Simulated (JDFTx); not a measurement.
## CuI: band-structure run

System: CuI (P6₃mc, 4 atoms in the cell).
Method: Kohn-Sham DFT of a periodic cell, PBEsol, PseudoDojo-SR-PBEsol-0.4.1-standard, no spin polarisation (JDFTx 1.7.0 (patched build)).

The structure derives from an entry of the Crystallography Open Database.

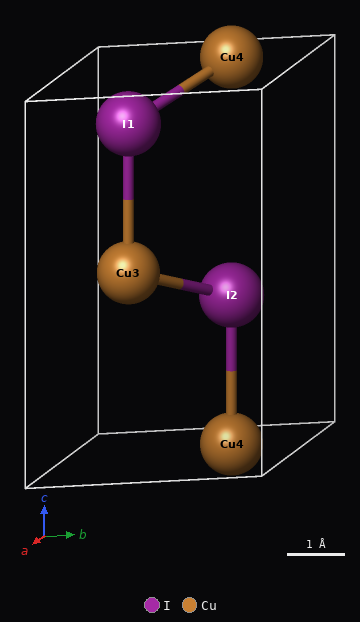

**Figure 1.** The structure as given in the input (ball-and-stick view of the cell of the calculation, seen slightly off an axis; atoms are numbered from 1 in the order of the input). An atom can appear more than once, as a periodic image.

## Input
```
lattice Hexagonal 8.1447195971 13.3981582236
coords-type Lattice
ion I      0.6666666667     0.3333333333     0.8850000000 1
ion I      0.3333333333     0.6666666667     0.3850000000 1
ion Cu     0.6666666667     0.3333333333     0.5000000000 1
ion Cu     0.3333333333     0.6666666667     0.0000000000 1

ion-species pseudo/I.upf
ion-species pseudo/Cu.upf
elec-cutoff 46 368
elec-ex-corr gga-PBEsol
elec-smearing Fermi 0.0018374661
elec-n-bands 34
electronic-minimize nIterations 30 energyDiffThreshold 1e-06
davidson-band-ratio 1.3
forces-output-coords Cartesian
include path.kpoints
symmetries none
fix-electron-density run.$VAR

dump-name bands.$VAR
dump End Ecomponents EigStats BandEigs Kpoints Forces
```

## File path.kpoints
```
kpoint +0.0000000000 +0.0000000000 +0.0000000000 0.020000000000
kpoint +0.0833333333 +0.0000000000 +0.0000000000 0.020000000000
kpoint +0.1666666667 +0.0000000000 +0.0000000000 0.020000000000
kpoint +0.2500000000 +0.0000000000 +0.0000000000 0.020000000000
kpoint +0.3333333333 +0.0000000000 +0.0000000000 0.020000000000
kpoint +0.4166666667 +0.0000000000 +0.0000000000 0.020000000000
kpoint +0.5000000000 +0.0000000000 +0.0000000000 0.020000000000
kpoint +0.4444444444 +0.1111111111 +0.0000000000 0.020000000000
kpoint +0.3888888889 +0.2222222222 +0.0000000000 0.020000000000
kpoint +0.3333333333 +0.3333333333 +0.0000000000 0.020000000000
kpoint +0.2916666667 +0.2916666667 +0.0000000000 0.020000000000
kpoint +0.2500000000 +0.2500000000 +0.0000000000 0.020000000000
kpoint +0.2083333333 +0.2083333333 +0.0000000000 0.020000000000
kpoint +0.1666666667 +0.1666666667 +0.0000000000 0.020000000000
kpoint +0.1250000000 +0.1250000000 +0.0000000000 0.020000000000
kpoint +0.0833333333 +0.0833333333 +0.0000000000 0.020000000000
kpoint +0.0416666667 +0.0416666667 +0.0000000000 0.020000000000
kpoint +0.0000000000 +0.0000000000 +0.0000000000 0.020000000000
kpoint +0.0000000000 +0.0000000000 +0.1666666667 0.020000000000
kpoint +0.0000000000 +0.0000000000 +0.3333333333 0.020000000000
kpoint +0.0000000000 +0.0000000000 +0.5000000000 0.020000000000
kpoint +0.0714285714 +0.0000000000 +0.5000000000 0.020000000000
kpoint +0.1428571429 +0.0000000000 +0.5000000000 0.020000000000
kpoint +0.2142857143 +0.0000000000 +0.5000000000 0.020000000000
kpoint +0.2857142857 +0.0000000000 +0.5000000000 0.020000000000
kpoint +0.3571428571 +0.0000000000 +0.5000000000 0.020000000000
kpoint +0.4285714286 +0.0000000000 +0.5000000000 0.020000000000
kpoint +0.5000000000 +0.0000000000 +0.5000000000 0.020000000000
kpoint +0.4583333333 +0.0833333333 +0.5000000000 0.020000000000
kpoint +0.4166666667 +0.1666666667 +0.5000000000 0.020000000000
kpoint +0.3750000000 +0.2500000000 +0.5000000000 0.020000000000
kpoint +0.3333333333 +0.3333333333 +0.5000000000 0.020000000000
kpoint +0.2962962963 +0.2962962963 +0.5000000000 0.020000000000
kpoint +0.2592592593 +0.2592592593 +0.5000000000 0.020000000000
kpoint +0.2222222222 +0.2222222222 +0.5000000000 0.020000000000
kpoint +0.1851851852 +0.1851851852 +0.5000000000 0.020000000000
kpoint +0.1481481481 +0.1481481481 +0.5000000000 0.020000000000
kpoint +0.1111111111 +0.1111111111 +0.5000000000 0.020000000000
kpoint +0.0740740741 +0.0740740741 +0.5000000000 0.020000000000
kpoint +0.0370370370 +0.0370370370 +0.5000000000 0.020000000000
kpoint +0.0000000000 +0.0000000000 +0.5000000000 0.020000000000
kpoint +0.5000000000 +0.0000000000 +0.5000000000 0.020000000000
kpoint +0.5000000000 +0.0000000000 +0.3750000000 0.020000000000
kpoint +0.5000000000 +0.0000000000 +0.2500000000 0.020000000000
kpoint +0.5000000000 +0.0000000000 +0.1250000000 0.020000000000
kpoint +0.5000000000 +0.0000000000 +0.0000000000 0.020000000000
kpoint +0.3333333333 +0.3333333333 +0.0000000000 0.020000000000
kpoint +0.3333333333 +0.3333333333 +0.1666666667 0.020000000000
kpoint +0.3333333333 +0.3333333333 +0.3333333333 0.020000000000
kpoint +0.3333333333 +0.3333333333 +0.5000000000 0.020000000000
```

Machine: 2 threads of Intel Xeon @ 2.50GHz (Skylake/Cascade Lake), 64 GiB of memory available, shared host.

Command:
```bash
jdftx -c 2 -i bands.in -o bands.out
```

## Output
```
*************** JDFTx 1.7.0 (patched build) ***************

Input parsed successfully to the following command list (including defaults):
[... the input with its defaults ...]

---------- Initializing the Grid ----------
R =
[      8.14472     -4.07236            0  ]
[            0      7.05353            0  ]
[            0            0      13.3982  ]
unit cell volume = 769.712
G =
[   0.771443   0.445393         -0  ]
[          0   0.890785          0  ]
[          0         -0   0.468959  ]
Minimum fftbox size, Smin = [  72  72  116  ]
Chosen fftbox size, S = [  72  72  120  ]

---------- Initializing tighter grid for wavefunction operations ----------
R =
[      8.14472     -4.07236            0  ]
[            0      7.05353            0  ]
[            0            0      13.3982  ]
unit cell volume = 769.712
G =
[   0.771443   0.445393         -0  ]
[          0   0.890785          0  ]
[          0         -0   0.468959  ]
Minimum fftbox size, Smin = [  52  52  84  ]
Chosen fftbox size, S = [  54  54  84  ]

---------- Exchange Correlation functional ----------
Initalized PBEsol GGA exchange.
Initalized PBEsol GGA correlation.

---------- Setting up pseudopotentials ----------
Width of ionic core gaussian charges (only for fluid interactions / plotting) set to 0

Reading pseudopotential file 'pseudo/I.upf':
  'I' pseudopotential, 'PBESOL' functional
  Generated using ONCVPSP code by D. R. Hamann
  7 valence electrons, 2 orbitals, 6 projectors, 1001 radial grid points, with lMax = 2
    5S    l: 0   occupation:  2.0   eigenvalue: -0.641221
    5P    l: 1   occupation:  5.0   eigenvalue: -0.260836
  Core radius for overlap checks: 2.24 bohrs.

Reading pseudopotential file 'pseudo/Cu.upf':
  'Cu' pseudopotential, 'PBESOL' functional
  Generated using ONCVPSP code by D. R. Hamann
  19 valence electrons, 4 orbitals, 6 projectors, 1001 radial grid points, with lMax = 2
    3S    l: 0   occupation:  2.0   eigenvalue: -4.204292
    3P    l: 1   occupation:  6.0   eigenvalue: -2.645923
    3D    l: 2   occupation: 10.0   eigenvalue: -0.185942
    4S    l: 0   occupation:  1.0   eigenvalue: -0.169360
  Core radius for overlap checks: 1.70 bohrs.

Initialized 2 species with 4 total atoms.

Folded 50 k-points by 1x1x1 to 50 k-points.

---------- Setting up k-points, bands, fillings ----------
No reducable k-points.
Computing the number of bands and number of electrons
Calculating initial fillings.
nElectrons:  52.000000   nBands: 34   nStates: 50

----- Setting up reduced wavefunction bases (one per k-point) -----
average nbasis = 11475.780 , ideal nbasis = 11469.877

---------- Setting up ewald sum ----------
Optimum gaussian width for ewald sums = 2.901857 bohr.
Real space sum over 1089 unit cells with max indices [  5  5  4  ]
Reciprocal space sum over 2873 terms with max indices [  6  6  8  ]

---------- Allocating electronic variables ----------
Reading n from file 'run.n' ... done
Initializing wave functions:  linear combination of atomic orbitals
Note: number of bands (34) exceeds available atomic orbitals (28)

----------- Band structure minimization -------------
Minimization will be done independently for each quantum number.

---- Minimization of quantum number:     0  [ +0.0000000 +0.0000000 +0.0000000 ]  0.040000000 ----
BandDavidson: Iter:   0  Eband: -0.592207419268963
BandDavidson: Iter:   1  Eband: -0.632228570378829  dEband: -4.002115e-02
BandDavidson: Iter:   2  Eband: -0.642234602309613  dEband: -1.000603e-02
BandDavidson: Iter:   3  Eband: -0.646943426826293  dEband: -4.708825e-03
[... 653 lines of inner loops ...]
BandDavidson: Iter:   9  Eband: -0.649161116809676  dEband: -1.899410e-06
BandDavidson: Iter:  10  Eband: -0.649161848487537  dEband: -7.316779e-07
BandDavidson: Converged (dEband<1.000000e-06)
	FillingsUpdate:  mu: +0.255027893  nElectrons: 52.000000

Dumping 'bands.eigStats' ...
	eMin: -3.848534 at state 18 ( [ +0.000000 +0.000000 +0.166667 ] spin 0 )
	HOMO: +0.236303 at state 0 ( [ +0.000000 +0.000000 +0.000000 ] spin 0 )
	mu  : +0.255028
	LUMO: +0.271783 at state 0 ( [ +0.000000 +0.000000 +0.000000 ] spin 0 )
	eMax: +0.570625 at state 44 ( [ +0.500000 +0.000000 +0.125000 ] spin 0 )
	HOMO-LUMO gap: +0.035479
	Optical gap  : +0.035479 at state 0 ( [ +0.000000 +0.000000 +0.000000 ] spin 0 )
Done!
```

## Results in brief

```csv
quantity,value
outcome,converged
space group (tolerance 0.01 Å),P6₃mc (186)
electrons treated,52
gap on the band path,0.97 eV
wall time,2.3 min (CPU time 4.1 min)
peak memory,0.45 GiB
```

## Remarks

Points of doubt noted for this run: coarse mesh. The k-point mesh is coarse for a cell of this size, so the results may not be converged.
